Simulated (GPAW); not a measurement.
# Optical response of CaF2 (Fluorite)

Aim: the dielectric function of CaF2 (Fluorite), and the optical constants that follow from it.

Program: GPAW 26.7.0. Level of theory: DFT, PBE, plane-wave PAW (GPAW data sets), scalar-relativistic, RPA, optical limit. Results are calculated unless marked as measured.

## (1) The starting structure

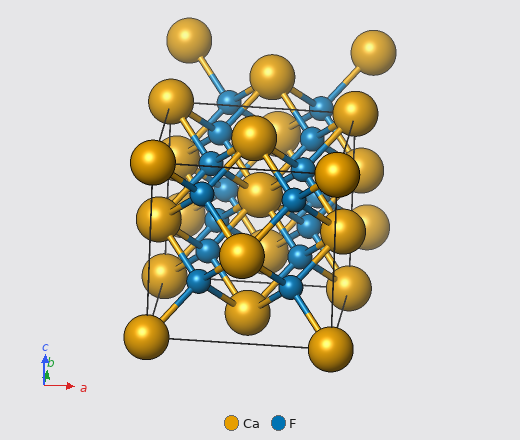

Start, viewed slightly off an axis; calcium orange, fluorine blue. 1×2×1 cells are drawn. This picture shows the conventional cell, with its axes. Some periodic images of atoms are drawn too.

## (2) Ground state

First the ground state: is it a metal or has it a gap?

This step: DFT, PBE, plane-wave PAW (GPAW data sets), scalar-relativistic, ground state (GPAW 26.7.0).

gs.py reads:

```python
from ase import Atoms
from ase.dft.bandgap import bandgap
from gpaw import GPAW, PW, FermiDirac

atoms = Atoms(['Ca', 'F', 'F'],
              cell=[[0.000000000000, 2.731000000000, 2.731000000000],
                    [2.731000000000, 0.000000000000, 2.731000000000],
                    [2.731000000000, 2.731000000000, 0.000000000000]],
              scaled_positions=[[0.000000000000, 0.000000000000, 0.000000000000],
                                [0.750000000000, 0.750000000000, 0.750000000000],
                                [0.250000000000, 0.250000000000, 0.250000000000]],
              pbc=[True, True, True])
atoms.calc = GPAW(mode=PW(500), xc='PBE', kpts={'size': (7, 7, 7), 'gamma': True},
                  occupations=FermiDirac(0.05), maxiter=150, txt='gs.txt')
print('energy (eV)', atoms.get_potential_energy())
print('Fermi level (eV)', atoms.calc.get_fermi_level())
print('valence electrons', atoms.calc.get_number_of_electrons())
print('gap (eV)', bandgap(atoms.calc, output=None)[0])
print('direct gap (eV)', bandgap(atoms.calc, direct=True, output=None)[0])
atoms.calc.write('gs.gpw')
```

Run with:

```sh
$ OMP_NUM_THREADS=1 python gs.py
```

Numbers of over 12 decimals in the logs are rounded to 6 here.

Output:

```text
__  _  _
 | _ |_)|_||  |
 |__||  | ||/\| - 26.7.0

Versions:
  Python: 3.12.14
  ASE:    3.29.0
  Numpy:  2.5.5
  Scipy:  1.18.1
  Libxc:  7.0.0

Input parameters:
  mode=PW(ecut=500.0),
  kpts=MonkhorstPack(size=(7, 7, 7), gamma=True),
  maxiter=150,
  occupations=Occupations(name='fermi-dirac', width=0.05, fixmagmom=False),
  xc=XC(name='PBE')

Diagonalizing LCAO Hamiltonian
Converting LCAO to pw mode

                    F

           F

       Ca

Atoms  # Å, Bohr magnetons
|   | symbol |        x |        y |        z |    initial magnetic moments |
| 0 |     Ca | 0.000000 | 0.000000 | 0.000000 | ( 0.0000,  0.0000,  0.0000) |
| 1 |      F | 4.096500 | 4.096500 | 4.096500 | ( 0.0000,  0.0000,  0.0000) |
| 2 |      F | 1.365500 | 1.365500 | 1.365500 | ( 0.0000,  0.0000,  0.0000) |

Unit cell  # Å
| periodic |        x |        y |        z |  lengths |    angles |
|      yes | 0.000000 | 2.731000 | 2.731000 | 3.862217 | 60.000000 |
|      yes | 2.731000 | 0.000000 | 2.731000 | 3.862217 | 60.000000 |
|      yes | 2.731000 | 2.731000 | 0.000000 | 3.862217 | 60.000000 |

Number of symmetries: 48
Symmetry operations  # r_c * U_cc + t_c -> r_c
|    | kind |            matrix            |
|  0 |  σ   |  1, 0, 0,  1, 0,-1,  1,-1, 0 |
|  1 |  C2  |  1, 0, 0,  1,-1, 0,  1, 0,-1 |
|  2 |  E   |  1, 0, 0,  0, 1, 0,  0, 0, 1 |
|  3 |  σ   |  1, 0, 0,  0, 0, 1,  0, 1, 0 |
|  4 |  C4  |  1, 0,-1,  1, 0, 0,  1,-1, 0 |
|  5 |  S6  |  1, 0,-1,  1,-1, 0,  1, 0, 0 |
|  6 |  σ   |  1, 0,-1,  0, 1,-1,  0, 0,-1 |
|  7 |  C3  |  1, 0,-1,  0, 0,-1,  0, 1,-1 |
|  8 |  S6  |  1,-1, 0,  1, 0, 0,  1, 0,-1 |
|  9 |  C4  |  1,-1, 0,  1, 0,-1,  1, 0, 0 |
| 10 |  C3  |  1,-1, 0,  0,-1, 1,  0,-1, 0 |
| 11 |  σ   |  1,-1, 0,  0,-1, 0,  0,-1, 1 |
| 12 |  σ   |  0, 1, 0,  1, 0, 0,  0, 0, 1 |
| 13 |  C4  |  0, 1, 0,  0, 1,-1, -1, 1, 0 |
| 14 |  C3  |  0, 1, 0,  0, 0, 1,  1, 0, 0 |
| 15 |  S6  |  0, 1, 0, -1, 1, 0,  0, 1,-1 |
| 16 |  C2  |  0, 1,-1,  1, 0,-1,  0, 0,-1 |
| 17 |  σ   |  0, 1,-1,  0, 1, 0, -1, 1, 0 |
| 18 |  S4  |  0, 1,-1,  0, 0,-1,  1, 0,-1 |
| 19 |  C4  |  0, 1,-1, -1, 1, 0,  0, 1, 0 |
| 20 |  C3  |  0, 0, 1,  1, 0, 0,  0, 1, 0 |
| 21 |  σ   |  0, 0, 1,  0, 1, 0,  1, 0, 0 |
| 22 |  S6  |  0, 0, 1,  0,-1, 1, -1, 0, 1 |
| 23 |  C4  |  0, 0, 1, -1, 0, 1,  0,-1, 1 |
| 24 |  S4  |  0, 0,-1,  1, 0,-1,  0, 1,-1 |
| 25 |  C3  |  0, 0,-1,  0, 1,-1,  1, 0,-1 |
| 26 |  C2  |  0, 0,-1,  0,-1, 0, -1, 0, 0 |
| 27 |  S6  |  0, 0,-1, -1, 0, 0,  0,-1, 0 |
| 28 |  S4  |  0,-1, 1,  1,-1, 0,  0,-1, 0 |
| 29 |  C4  |  0,-1, 1,  0, 0, 1, -1, 0, 1 |
| 30 |  C2  |  0,-1, 1,  0,-1, 0,  1,-1, 0 |
| 31 |  σ   |  0,-1, 1, -1, 0, 1,  0, 0, 1 |
| 32 |  C3  |  0,-1, 0,  1,-1, 0,  0,-1, 1 |
| 33 |  S6  |  0,-1, 0,  0, 0,-1, -1, 0, 0 |
| 34 |  S4  |  0,-1, 0,  0,-1, 1,  1,-1, 0 |
| 35 |  C2  |  0,-1, 0, -1, 0, 0,  0, 0,-1 |
| 36 |  C2  | -1, 1, 0,  0, 1, 0,  0, 1,-1 |
| 37 |  S6  | -1, 1, 0,  0, 1,-1,  0, 1, 0 |
| 38 |  S4  | -1, 1, 0, -1, 0, 1, -1, 0, 0 |
| 39 |  C3  | -1, 1, 0, -1, 0, 0, -1, 0, 1 |
| 40 |  S6  | -1, 0, 1,  0, 0, 1,  0,-1, 1 |
| 41 |  C2  | -1, 0, 1,  0,-1, 1,  0, 0, 1 |
| 42 |  C3  | -1, 0, 1, -1, 1, 0, -1, 0, 0 |
| 43 |  S4  | -1, 0, 1, -1, 0, 0, -1, 1, 0 |
| 44 |  C2  | -1, 0, 0,  0, 0,-1,  0,-1, 0 |
| 45 |  i   | -1, 0, 0,  0,-1, 0,  0, 0,-1 |
| 46 |  σ   | -1, 0, 0, -1, 1, 0, -1, 0, 1 |
| 47 |  C2  | -1, 0, 0, -1, 0, 1, -1, 1, 0 |

BZ-sampling:
  Number of BZ points: 343
  Number of IBZ points: 20

  Monkhorst-Pack size: [7, 7, 7]
  Monkhorst-Pack shift: [0, 0, 0]

K-points  # in reciprocal-cell coordinates
|     |                                coordinates |     weight |
|   0 | (  0.00000000,   0.00000000,   0.00000000) | 0.00291545 |
|   1 | (  0.14285714,   0.14285714,   0.00000000) | 0.01749271 |
|   2 | (  0.14285714,   0.14285714,   0.14285714) | 0.02332362 |
|   3 | (  0.28571429,   0.14285714,   0.14285714) | 0.03498542 |
|   4 | (  0.28571429,   0.28571429,   0.00000000) | 0.01749271 |
|   5 | (  0.28571429,   0.28571429,   0.14285714) | 0.06997085 |
|   6 | (  0.28571429,   0.28571429,   0.28571429) | 0.02332362 |
|   7 | (  0.42857143,  -0.28571429,  -0.28571429) | 0.03498542 |
|   8 | (  0.42857143,   0.28571429,  -0.42857143) | 0.13994169 |
|   9 | (  0.42857143,   0.28571429,  -0.28571429) | 0.06997085 |
| ... |                                            |            |
|  19 | (  0.42857143,   0.42857143,   0.42857143) | 0.02332362 |

Plane wave coefficients: 1047
Cutoff: 500.0 eV

Spin-components: 1 (collinear spins)
Bands:           13
Projectors:      15
Spin-degeneracy: 2
Datatype:        complex128

Parallelization:
  kpt:    1
  domain: 1
  band:   1

Density:
  Valence electrons: 24.0
  Components: 1
  Grid points: [20 20 20]
  Charge: 0.0  # |e|

Potential:
  Grid points: [20 20 20]

species:
  Ca:
    name:    Calcium
    id:
    Z:       20.0
    valence: 10
    core:    10
    charge:  0.0  # [|e|]
    compensation charges:
      type: gauss
      rc: 0.37  # [Å]
      lmax: 2
    cutoffs:
      filter: 2.10  # [Å]
      core: 1.17  # [Å]
    projectors
    | kind |    occ | energy [eV] | rcut [Å] |
    |   3s |  2.000 |     -47.086 |    1.175 |
    |   4s |  2.000 |      -3.766 |    1.175 |
    |   3p |  6.000 |     -28.008 |    1.154 |
    |    p |        |      -0.797 |    1.154 |
    |    d |        |       0.000 |    0.937 |

    Using partial waves for Ca as LCAO basis

  F:
    name:    Fluorine
    id:
    Z:       9.0
    valence: 7
    core:    2
    charge:  0.0  # [|e|]
    compensation charges:
      type: gauss
      rc: 0.20  # [Å]
      lmax: 2
    cutoffs:
      filter: 1.14  # [Å]
      core: 0.74  # [Å]
    projectors
    | kind |    occ | energy [eV] | rcut [Å] |
    |   2s |  2.000 |     -29.898 |    0.635 |
    |   2p |  5.000 |     -11.110 |    0.635 |
    |    s |        |      -2.687 |    0.635 |
    |    p |        |      16.102 |    0.635 |
    |    d |        |       0.000 |    0.635 |

    Using partial waves for F as LCAO basis

Reference energy: -23939.030803  # eV

eigensolver:
  PPCG
  Converge bands: occupied
  niter=2

density mixing:
  MSR1-Mixer
  Pratt-step length: 0.05
  Maximum mixing coefficient: 0.75
  Old densities: 10
  SVD Regularization: 0.005
  Good broyden scale: 1.0
  Trust region scale: 1.0
  Backstep threshold: 4.0
  History deletion threshold: 6.0
  Fourier metric: weight=20.0, sigma=0.015

occupation numbers:
  Fermi-Dirac:
    width: 0.0500  # eV

poisson solver:
  ecut: 4000.0  # eV

xc functional:
  name: PBE with 2 nearest neighbor stencil

convergence criteria:
- Maximum [total energy] change in last 3 cyles: 0.0005 eV / valence electron
- Maximum integral of absolute [dens]ity change: 0.0001 electrons / valence electron
- Maximum integral of absolute [eigenst]ate change: 4e-08 eV^2 / valence electron
maximum number of iterations: 150

SCF iterations
|iter     |      energy | eigst |  dens |
|iter:   1||  -17.868098 | -0.12 |       |
|iter:   2||  -17.662357 | -1.77 | -1.13 |
|iter:   3||  -17.075186 | -0.46 | -1.17 |
|iter:   4||  -17.100255 | -2.30 | -1.58 |
|iter:   5||  -17.116208 | -3.24 | -1.90 |
|iter:   6||  -17.116508 | -4.45 | -2.94 |
|iter:   7||  -17.116550c| -5.71 | -3.33 |
|iter:   8||  -17.116550c| -6.91 | -4.41c|
|iter:   9||  -17.116550c| -8.12c| -4.93c|

Converged in 9 steps
SCF loop duration: 2.049 s (0.228 s/step)
Energy contributions relative to reference atoms: (reference = -23939.030803)

Energy contributions:
  Kinetic:          20.387240
  Coulomb:         -18.599997
  Zero:             -0.115203
  External:          0.000000
  Xc:              -18.788590
  Entropy:          -0.000000
  Spinorbit:         0.000000
  ----------------------------
  Free energy:     -17.116550
  Extrapolated:    -17.116550

dipole moment: (-18.015191, -18.015191, -18.015191)  # |e|*Ang

Fermi level: 3.250
Eigenvalues  # (at kpt = [0.000, 0.000, 0.000])
| band index |      eig [eV] | occ [0-2] |
|          0 |       -35.067 |     2.000 |
|        ... |               |           |
|          4 |       -16.033 |     2.000 |
|          5 |       -16.033 |     2.000 |
|          6 |        -1.135 |     2.000 |
|          7 |        -1.134 |     2.000 |
|          8 |        -1.134 |     2.000 |
|          9 |         0.716 |     2.000 |
|         10 |         0.718 |     2.000 |
|         11 |         0.718 |     2.000 |
|         12 |         8.244 |     0.000 |

Gap: 7.309 eV
Transition (v -> c):
  (s=0, k=15, n=11, [0.43, 0.43, -0.14]) -> (s=0, k=0, n=12, [0.00, 0.00, 0.00])
Direct/indirect transitions are different
Direct gap: 7.526 eV
Transition at: (s=0, k=0, n=11, [0.00, 0.00, 0.00])

--- standard output ---
energy (eV) -17.116550
Fermi level (eV) 3.250222
valence electrons 24.0
gap (eV) 7.309332
direct gap (eV) 7.525954
```

The job ended after 4.8 s (1 thread of AMD EPYC 9R14 (Zen 4), shared host; peak memory 0.14 GiB).

Numbers from this step:

- energy: -17.12 eV
- Fermi energy: 3.250 eV
- gap on the k-mesh: 7.309 eV
- direct gap on the mesh: 7.526 eV
- electrons: 24

There is a gap, 7.31 eV on this mesh (points off the mesh can give less), so no carriers' term is needed.

## (3) Bands for the response

At the fixed density, many empty bands are solved on the mesh of the response, since the spectrum sums over them.

This step: DFT, PBE, plane-wave PAW (GPAW data sets), scalar-relativistic, bands at fixed density (GPAW 26.7.0).

nscf.py reads:

```python
from ase.dft.bandgap import bandgap
from gpaw import GPAW, FermiDirac

calc = GPAW('gs.gpw').fixed_density(kpts={'size': (9, 9, 9), 'gamma': True}, nbands=39, convergence={'bands': 33},
                                    occupations=FermiDirac(0.001), txt='nscf.txt')
print('gap (eV)', bandgap(calc, output=None)[0])
print('direct gap (eV)', bandgap(calc, direct=True, output=None)[0])
print('top band over the Fermi level (eV)', min(calc.get_eigenvalues(kpt=k)[32] for k in range(len(calc.get_ibz_k_points()))) - calc.get_fermi_level())
calc.write('full.gpw', mode='all')
```

Run with:

```sh
$ OMP_NUM_THREADS=1 python nscf.py
```

Output:

```text
Diagonalizing LCAO Hamiltonian
Converting LCAO to pw mode
convergence criteria:
- Maximum integral of absolute [eigenst]ate change: 4e-08 eV^2 / valence electron
maximum number of iterations: 150

SCF iterations
|iter     |      energy | eigst |  dens |
|iter:   1||             | +3.32 |       |
|iter:   2||             | +1.69 |       |
|iter:   3||             | +0.55 |       |
|iter:   4||             | -0.47 |       |
|iter:   5||             | -1.40 |       |
|iter:   6||             | -2.22 |       |
|iter:   7||             | -3.17 |       |
|iter:   8||             | -4.04 |       |
|iter:   9||             | -5.09 |       |
|iter:  10||             | -5.99 |       |
|iter:  11||             | -7.00 |       |
|iter:  12||             | -7.59c|       |
SCF steps: 12
  __  _  _
 | _ |_)|_||  |
 |__||  | ||/\| - 26.7.0

Versions:
  Python: 3.12.14
  ASE:    3.29.0
  Numpy:  2.5.5
  Scipy:  1.18.1
  Libxc:  7.0.0

Input parameters:
  mode=PW(ecut=500.0),
  convergence={'bands': 33},
  gpts=array([20, 20, 20]),
  kpts=MonkhorstPack(size=(9, 9, 9), gamma=True),
  maxiter=150,
  nbands=39,
  occupations=Occupations(name='fermi-dirac', width=0.001, fixmagmom=False),
  parallel={},
  xc=XC(name='PBE')

--- standard output ---
gap (eV) 7.296849
direct gap (eV) 7.525954
top band over the Fermi level (eV) 31.629425
```

Wall time 13 s (1 thread); peak memory 0.18 GiB.

Read-outs, printed or worked out from the files:

```
gap on the k-mesh : 7.297 eV
```

## (4) Dielectric function, RPA

Transitions between filled and empty bands, summed over the zone, give the optical response, so mesh, band count and broadening shape it.

The induced potential is part of this response.

This step: DFT, PBE, plane-wave PAW (GPAW data sets), scalar-relativistic, RPA, optical limit (GPAW 26.7.0).

df.py reads:

```python
from gpaw.response.df import DielectricFunction

df = DielectricFunction('full.gpw', frequencies={'type': 'nonlinear', 'domega0': 0.03, 'omega2': 8},
                        ecut=50,
                        eta=0.15,
                        nbands=33,
                        txt='df.txt')
for direction in ['x', 'z']:
    df.get_dielectric_function(xc='RPA', direction=direction, filename=f'df_{direction}.csv')
```

Run with:

```sh
$ OMP_NUM_THREADS=1 python df.py
```

Output:

```text
Using integrator: PointIntegrator
NonLinearFrequencyDescriptor(from 0.000 to 72.254 eV, 509 points)
Nonperiodic BCs:  [False False False]
Using integrator: PointIntegrator
NonLinearFrequencyDescriptor(from 0.000 to 72.254 eV, 509 points)
Nonperiodic BCs:  [False False False]

Calculating chi0 body with:
    Ground state adapter containing:
    Number of spins: 1
    Number of kpoints: 729
    Number of irreducible kpoints: 35
    Number of completely occupied states: 12
    Number of partially occupied states: 12

    Linear response parametrization:
    q_c: [0.0, 0.0, 0.0]
    Number of frequency points: 509
    Planewave cutoff: 50.0
    Number of bands: 33
    Number of planewaves: 27
    Broadening (eta): 0.15

Integrating chi0 body.

Symmetries of q_c:
    Direct symmetries (Uq -> q): 48
    Indirect symmetries (TUq -> q): 0
In total 48 allowed symmetries.

35 groups of equivalent kpoints. 95.198903% reduction.

Integral kind: spectral function

Calculating chi0 optical extensions with:
    Ground state adapter containing:
    Number of spins: 1
    Number of kpoints: 729
    Number of irreducible kpoints: 35
    Number of completely occupied states: 12
    Number of partially occupied states: 12

    Linear response parametrization:
    Number of frequency points: 509
    Planewave cutoff: 50.0
    Number of bands: 33
    Number of planewaves: 27
    Broadening (eta): 0.15
Integrating chi0 head and wings.

Symmetries of q_c:
    Direct symmetries (Uq -> q): 48
    Indirect symmetries (TUq -> q): 0
In total 48 allowed symmetries.

35 groups of equivalent kpoints. 95.198903% reduction.

Integral kind: spectral function wings
```

The job ended after 3.8 s (1 thread; peak memory 0.22 GiB).

This step gave:

* electronic dielectric constant ε∞, mean over x, y and z (by symmetry where fewer were run): 2.176

Some rows of df_x.csv (energy; Re and Im without local fields; Re and Im with them):

```text
0.000000, 2.279293, -0.000000, 2.175778, -0.000000
0.429336, 2.280715, 0.000996, 2.177112, 0.000934
0.878195, 2.285271, 0.002057, 2.181386, 0.001930
1.347938, 2.293505, 0.003216, 2.189111, 0.003017
1.840057, 2.306146, 0.004514, 2.200973, 0.004236
2.356191, 2.324190, 0.006011, 2.217913, 0.005645
2.898142, 2.349036, 0.007800, 2.241250, 0.007328
3.467895, 2.382712, 0.010021, 2.272902, 0.009423
4.067647, 2.428282, 0.012917, 2.315768, 0.012156
4.699832, 2.490632, 0.016920, 2.374482, 0.015943
5.367152, 2.578193, 0.022921, 2.457048, 0.021630
6.072622, 2.707321, 0.033093, 2.579040, 0.031303
6.819608, 2.917606, 0.055349, 2.778385, 0.052624
7.611886, 3.328227, 0.192451, 3.169602, 0.187007
8.453705, 3.763179, 0.589394, 3.563153, 0.570025
9.349861, 4.856552, 1.525447, 4.522170, 1.365134
10.305790, 2.538246, 4.102184, 2.617763, 3.937703
11.327680, 0.408816, 2.755603, 0.324396, 2.697250
12.422601, -0.370111, 1.699781, -0.398043, 1.720654
13.598673, 0.567664, 0.415238, 0.463035, 0.416341
```

Sum at mesh points, not converged in k; values under the direct gap are tails of Lorentzian lines. The Im ε, E ∥ x or z by photon energy; read off at these points:

| photon energy (eV) | Im ε, E ∥ x or z |
| --- | --- |
| 0.0 | 0 |
| 1.0 | 0.00221 |
| 2.0 | 0.00466 |
| 3.0 | 0.00767 |
| 4.0 | 0.0118 |
| 5.0 | 0.0182 |
| 6.0 | 0.0300 |
| 7.0 | 0.0627 |
| 8.0 | 0.474 |
| 9.0 | 0.731 |
| 10.0 | 3.76 |
| 10.7 | 4.31 |
| 11.0 | 3.33 |
| 12.0 | 2.05 |
| 13.0 | 0.744 |

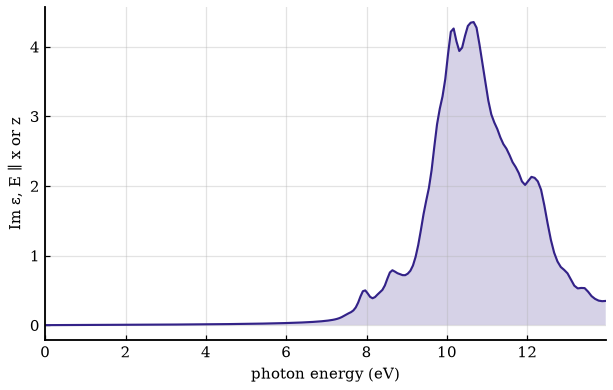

Im ε, E ∥ x or z, plotted against photon energy.

The reflectivity at normal incidence, E ∥ x or z has structure finer than the step of the table below, so its rows give means over 1 eV, whole bins alone (the curve runs from 0 to 14.0 eV). Peaks (eV: height): 10.8: 24.1, 12.5: 26.2.

Sum at mesh points, not converged in k. The reflectivity at normal incidence, E ∥ x or z by photon energy; means over each step:

| photon energy (eV) | reflectivity at normal incidence, E ∥ x or z (%) |
| --- | --- |
| 1 | 3.72 |
| 2 | 3.81 |
| 3 | 3.99 |
| 4 | 4.26 |
| 5 | 4.69 |
| 6 | 5.37 |
| 7 | 6.62 |
| 8 | 8.61 |
| 9 | 11.6 |
| 10 | 19.0 |
| 11 | 22.0 |
| 12 | 20.0 |
| 13 | 15.9 |

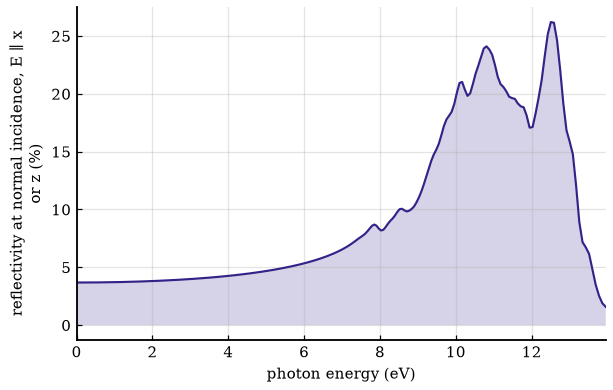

Reflectivity at normal incidence, E ∥ x or z against photon energy.

The loss function −Im 1/ε at q → 0, E ∥ x or z has structure finer than the step of the table below, so its rows give means over 1 eV, whole bins alone (the curve runs from 0 to 14.0 eV). Peaks (eV: height): 13.2: 1.59.

Sum at mesh points, not converged in k; values under the direct gap are tails of Lorentzian lines. Table of loss function −Im 1/ε at q → 0, E ∥ x or z by energy loss; means over each step:

| energy loss (eV) | loss function −Im 1/ε at q → 0, E ∥ x or z |
| --- | --- |
| 1 | 4.6e-4 |
| 2 | 9.6e-4 |
| 3 | 0.00153 |
| 4 | 0.00222 |
| 5 | 0.00316 |
| 6 | 0.00462 |
| 7 | 0.00864 |
| 8 | 0.0345 |
| 9 | 0.0557 |
| 10 | 0.130 |
| 11 | 0.290 |
| 12 | 0.475 |
| 13 | 1.20 |

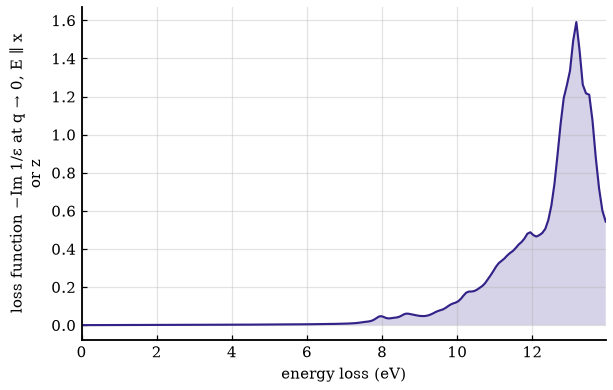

Loss function −Im 1/ε at q → 0, E ∥ x or z, plotted against energy loss.

Sum at mesh points, not converged in k; values under the direct gap are tails of Lorentzian lines. The Im ε, E ∥ x or z by photon energy; read off at these points:

| photon energy (eV) | without local fields | with local fields |
| --- | --- | --- |
| 0.0 | 0 | 0 |
| 1.0 | 0.00235 | 0.00221 |
| 2.0 | 0.00496 | 0.00466 |
| 3.0 | 0.00817 | 0.00767 |
| 4.0 | 0.0126 | 0.0118 |
| 5.0 | 0.0193 | 0.0182 |
| 6.0 | 0.0318 | 0.0300 |
| 7.0 | 0.0658 | 0.0627 |
| 8.0 | 0.482 | 0.474 |
| 9.0 | 0.773 | 0.731 |
| 10.0 | 4.12 | 3.76 |
| 10.7 | 4.33 | 4.31 |
| 11.0 | 3.31 | 3.33 |
| 12.0 | 2.14 | 2.05 |
| 13.0 | 0.739 | 0.744 |

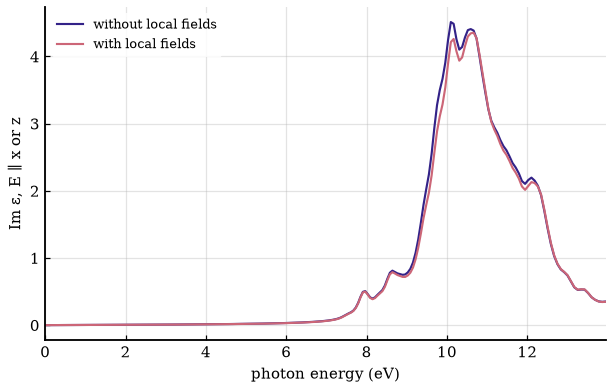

Im ε, E ∥ x or z against photon energy.

At chosen wavelengths:

| wavelength (nm) | n | k | R (%) | 1/α |
| --- | --- | --- | --- | --- |
| 800 | 1.48 | 0.001 | 3.8 | 54 µm |
| 633 | 1.48 | 0.002 | 3.8 | 33 µm |
| 450 | 1.49 | 0.002 | 3.9 | 16 µm |
| 405 | 1.50 | 0.003 | 4.0 | 12 µm |
| 365 | 1.51 | 0.003 | 4.1 | 9.6 µm |
| 248 | 1.55 | 0.006 | 4.7 | 3.4 µm |
| 193 | 1.63 | 0.012 | 5.8 | 1.3 µm |

Below the direct gap, k and the depth come from the tails of the Lorentzian lines, not from transitions.

## (5) Results

| Quantity | Value |
| --- | --- |
| electronic dielectric constant ε∞, mean over x, y and z (by symmetry where fewer were run) (RPA) | 2.18 |

**Reading.** At this level (PBE, RPA) CaF2 has ε∞ = 2.18 and n = 1.48 at 1550 nm. On the mesh the gap is 7.30 eV and the least direct gap 7.53 eV, so on this mesh the band edges lie at different points. Local fields change the static value along x from 2.28 to 2.18 (-5 %). Excitons and phonon-assisted transitions are missing; PBE gaps are as a rule too small, which pulls the onset down and ε∞ up. In this version of GPAW the matrix elements of the optical limit are incomplete, which can lower ε − 1 by up to a tenth where first-row anions or d states rule, and shift it by more in d metals. The sum runs over mesh points 0.22 Å⁻¹ apart with no interpolation, so peaks are partly noise of the mesh and static values carry its error.

[Machine, clock and banner lines and Python warnings are left out of the logs.]

[Logs are printed without paths, hosts, clocks, repeated set-up lines and the standing remarks that a program may print on its own settings, such as how far it seeks lower states.]

[Hosts, paths, dates, database ids (printed as entryN), source tags and the programs' standing remarks are cut or masked in the printed files.]
